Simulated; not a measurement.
**Ag: field-gradient calculation**

Ag (1 atom in the cell), computed with DFT, LDA, PAW with the program's default frozen-core files, scalar-relativistic, no spin polarisation.

The structure derives from an entry of the Crystallography Open Database. It belongs to a series of runs on one base structure; here: equal xy, yz and zx shear strains of +3 %, PAW files.

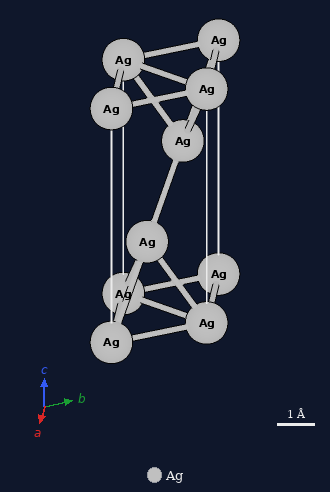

*The structure as given in the input (ball-and-stick view of the cell 3 times as large as that of the calculation, set on its symmetry axes, seen at an oblique angle).*

Near neighbours in the crystal (not all of them lie inside the picture): Ag has 12 Ag at 2.85 to 2.93 Å.

## The input
```yaml
crystal:
  lattice:
    - [0.061293, 2.0737465, 2.0737465]
    - [2.0737465, 0.061293, 2.0737465]
    - [2.0737465, 2.0737465, 0.061293]
  atoms:
    - { symbol: Ag, position: [0.0, 0.0, 0.0] }
kpoints:
  mp_grid: { grid: [15, 15, 15] }
scf:
  occupations: { method: fermi_dirac, width: 0.05 }
hamiltonian:
  xc: lda
  pseudopotentials: { kind: paw }
output:
  forces: true
  stress: true
  eigenvalues: true
  efg: { contact_densities: true }
  write_density: true
  write_potential: true
  elf: true
  volumetric_format: npy
```

Machine: 1 thread of Arm Neoverse V2, 24 GiB of memory available, shared host.

Launched with:
```bash
dft run input.yaml --threads 1 --pin off --max-ram 3072MiB --backend cpu --events-out ev --progress --plain --runs-dir out
```

## The program's output
```
Ag: output.efg is read without spin–orbit coupling, which moves field gradients at and beside such atoms by some per cent and up to a factor of two; PAW files take it under magnetization.noncollinear and magnetization.spin_orbit
Engine: dft, aarch64-unknown-linux-gnu
Pseudopotentials: kind: paw
Pseudopotential: Ag, paw, valence charge 19, recommended cutoff 420 eV (normal), Ag.paw
Functional definition: SPW92
  exchange = slater_x
  correlation = pw_c
Crystal: 1 atoms, lattice volume = 17.045 Å³
Basis set: ecut = 420 eV, 333 PW (Γ)
Bands: 14, of which v1, the nominal top of the filled ones, is band 10 counted from 1 (9 counted from 0)
Symmetry: 12 space group operations
Space group: R-3m (ITA 166), of the structure as read, at distance tolerance 2.6e-5 Å
k-points: 344 of 3375
Non-local potential: Ag, projectors of the file, l = 0: 3, l = 1: 2, l = 2: 2, l = 3: 1
PAW form: soft (Blöchl's): semilocal exchange-correlation on the pseudo side does not see the compensation charge
PAW frozen core: Ag, regenerated for the run's functional, and the local potential with it (the file was generated under x = pbe(κ = 0.804, μ = 0.2195149727645171), c = pbe(β = 0.06672455060314922))
PAW one-centre angular grid: Ag, 590 points (default); XC on 64 Gauss nodes
Initial density: superposition of atomic densities (neutral atoms: chi_scale 0, normalization atom), corrected by the library's trained network
Initial wavefunctions: pseudopotential atomic-orbital guess
Functional: x = slater, c = lda
SCF iter   1: F=—  HF=-7458.130814 eV  |F-HF|=—  |Δ(HF+E_count)|=         —  Δρ=1.41e-2  dr2=2.91e-2  ethr=1.77e-3  ⟨swp⟩=4.7  Hψ=24442  notcnv=0
preconditioner: auto → none  [metal: Δε(μ)=0.012 eV  Ē_g=16.080 eV  σ=0.050 eV  W_gap=0.06  n_scr=8 (ndim 8)  ℏωp=29.8 eV  f_vac=0.000  D(μ)=0.34/eV (n_scr^D=0)  sad-step TF]
SCF iter   2: F=—  HF=-7458.122557 eV  |F-HF|=—  |Δ(HF+E_count)|=   8.26e-3  Δρ=4.44e-3  dr2=2.18e-3  ethr=1.53e-4  ⟨swp⟩=2.4  Hψ=9517  notcnv=0  defer=95
SCF iter   3: F=—  HF=-7458.121847 eV  |F-HF|=—  |Δ(HF+E_count)|=   7.10e-4  Δρ=1.38e-3  dr2=7.74e-5  ethr=1.15e-5  ⟨swp⟩=2.4  Hψ=6471  notcnv=0  defer=95
SCF iter   4: F=—  HF=-7458.121841 eV  |F-HF|=—  |Δ(HF+E_count)|=   5.89e-6  Δρ=1.72e-4  dr2=1.33e-6  ethr=4.07e-7  ⟨swp⟩=2.7  Hψ=7959  notcnv=0  defer=95
iter 5 did not close the SCF: its close was put off for the readings that it lacked (scf_convergence_deferred on its scf_iter line)
SCF iter   5: F=-7458.121841 eV  HF=-7458.121842 eV  |F-HF|=5.38e-9  |Δ(HF+E_count)|=   4.80e-7  Δρ=1.11e-5  dr2=1.06e-8  ethr=6.97e-9  ⟨swp⟩=3.0  Hψ=7973  notcnv=0  defer=95
SCF iter   6: F=-7458.121841 eV  HF=-7458.121841 eV  |F-HF|=1.80e-10  |Δ(HF+E_count)|=   1.12e-9  Δρ=1.21e-6  dr2=2.09e-10  ethr=5.58e-11  ⟨swp⟩=4.9  Hψ=24052  notcnv=0
SCF 1 converged in 6 iterations: F = -7458.121841 eV  dr2 = 2.09e-10
  greatest PAW one-centre occupation: 1.002 electrons in one spin orbital (limit 2), on the Ag atom at site 0 (counted from 0), in its partial waves of l = 0
SCF converged after 6 iterations
Free energy (F): -7458.121841 eV
Harris-Foulkes:  -7458.121841 eV  (|F-HF|=1.80e-10)
Internal energy: -7458.119187 eV  (E = F + TS)
E sigma→0 (E₀):  -7458.120514 eV
Entropy (-TS):   -0.002655 eV (-2.655 meV/atom)
Fermi energy:    17.012995 eV
--- Per-component energies (eV) ---
  E_band       = -240.236154
  E_kinetic    = 527.326988
  E_local      = -2198.815998  (includes V_loc(G=0)·N_el)
  E_nonlocal   = 86.405908
  E_hartree    = 996.246999
  E_xc         = -183.705432
  E_vxc        = -234.635586  (∫ρ·V_xc dr)
  E_paw        = -3770.177952  (= ΣΔE_a)
  E_vpaw       = -413.012645  (= ΣTr[D̂ρ^β])
  E_aug_tail   = 0.000264  (compensation charges beyond the density's cutoff)
  E_ewald      = -2916.124771
  E_core_change = 0.724807  (= ΣΔE_core)
  E_smearing   = -0.002655  (= −TS)
  E_closure    = 0.000000  (closes the sum)
  Σ components = -7458.121841   (vs F -7458.121841, Δ=0.00e0)
--- Forces (eV/Å), atoms counted from 1 ---
  atom   1  Ag     0.00000000    -0.00000000     0.00000000
  max |Σ_I F_I| component: 1.75e-32 eV/Å
--- Stress (GPa, compression-positive) ---
       -7.066019      -0.997357      -0.997357
       -0.997357      -7.066019      -0.997357
       -0.997357      -0.997357      -7.066019
  P = ⅓ Tr σ = -7.0660 GPa (-70.660 kbar)
--- PAW observables at the nuclei: V_zz in 10²¹ V/m², potentials from the cell's mean, atoms counted from 1 ---
  atom   1  Ag V_zz =    -0.018808   η = 0.0000   by run symmetry: allowed
            electrostatic potential = -7482.891488 V   contact ρ = 944551.608792 e/Å³
--- Band table (eV; the first three rows and the last of 344) ---
  k-point 0: bands = ["-74.7989", "-38.2534", "-38.2534", "-38.2506", "9.0870", "12.0094", "12.2740", "12.2740", "13.2773", "13.2773", "32.7253", "35.4900", "36.8753", "36.8753"]
  k-point 1: bands = ["-74.7981", "-38.2610", "-38.2548", "-38.2517", "9.2305", "12.0447", "12.2408", "12.3251", "13.2566", "13.2572", "32.8056", "35.1905", "36.0838", "36.9167"]
  k-point 2: bands = ["-74.7958", "-38.2829", "-38.2587", "-38.2543", "9.6379", "12.1055", "12.1974", "12.4558", "13.2183", "13.2190", "32.5175", "33.6969", "35.9768", "36.9958"]
  k-point 343: bands = ["-74.7847", "-38.3915", "-38.2787", "-38.2738", "10.5939", "12.1492", "12.2668", "13.7245", "13.9974", "16.5924", "19.9614", "32.4153", "34.4490", "34.9920"]
```

## File v_z.tsv
```
# z_ang	v_es[eV]	v_tot[eV]
# format = dft-planar-average/11
# xc	lda
# density_cutoff_ev	1680
# datasets	Ag=:simpson_from_first_knot:soft:shift=-2132924
# lattice	0.061293000	2.073746500	2.073746500
# lattice	2.073746500	0.061293000	2.073746500
# lattice	2.073746500	2.073746500	0.061293000
# sites	1
# site	47	0.000000000	0.000000000	0.000000000
0.000000	4.601724e0	-1.052911e1
0.146668	4.901227e0	-1.009158e1
0.293336	5.776075e0	-8.818715e0
0.440004	7.155188e0	-6.825052e0
0.586672	8.929848e0	-4.280481e0
0.733340	1.096022e1	-1.396178e0
0.880008	1.308734e1	1.589424e0
1.026676	1.511452e1	4.393535e0
1.173344	1.677417e1	6.666902e0
1.320012	1.777618e1	8.058813e0
1.466680	1.807328e1	8.489138e0
1.613348	1.777618e1	8.058813e0
1.760017	1.677417e1	6.666902e0
1.906685	1.511452e1	4.393535e0
2.053353	1.308734e1	1.589424e0
2.200021	1.096022e1	-1.396178e0
2.346689	8.929848e0	-4.280481e0
2.493357	7.155188e0	-6.825052e0
2.640025	5.776075e0	-8.818715e0
2.786693	4.901227e0	-1.009158e1
```

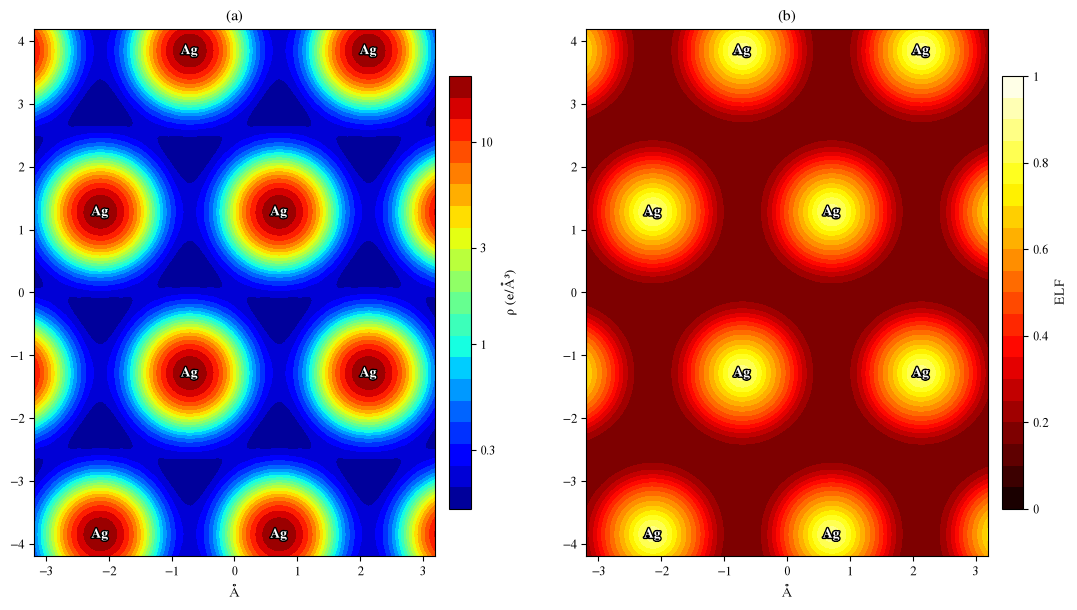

*(a) valence pseudo-density; (b) ELF on the (101) plane of the conventional cell.*

The section cuts through Ag sites. Ag–Ag (2.85 Å): ρ at the midpoint is about 0.24 e/Å³; the ELF is about 0.15 at the midpoint (no localised pair between them). Ag–Ag (2.93 Å): ρ is about 0.2 e/Å³ halfway; the ELF is about 0.15 at the midpoint; no localised pair between them. Away from the nuclei the density in this plane falls to 0.15 e/Å³ at its lowest. The strong features right at Ag lie inside the PAW spheres (semicore, d or f shells) and say nothing about bonding. The fields are those of the smooth PAW valence density.

## Results in brief

| quantity | value |
| --- | --- |
| outcome | converged |
| space group (tolerance 0.01 Å) | R-3m (166) |
| electrons treated | 19 |
| free energy | −7458.1218 eV |
| Fermi energy | 17.013 eV |
| pressure | −7.07 GPa |
| field gradient V_zz (10²¹ V/m²) | Ag −0.0188 |
| largest force (length of the vector) | under 0.001 eV/Å |
| wall time | 5.5 s |
| peak memory | 0.38 GiB |

Warnings of the run: the field gradients leave out spin–orbit coupling. The cell is under a tension of 7.1 GPa at this level, so it is not at its equilibrium volume.
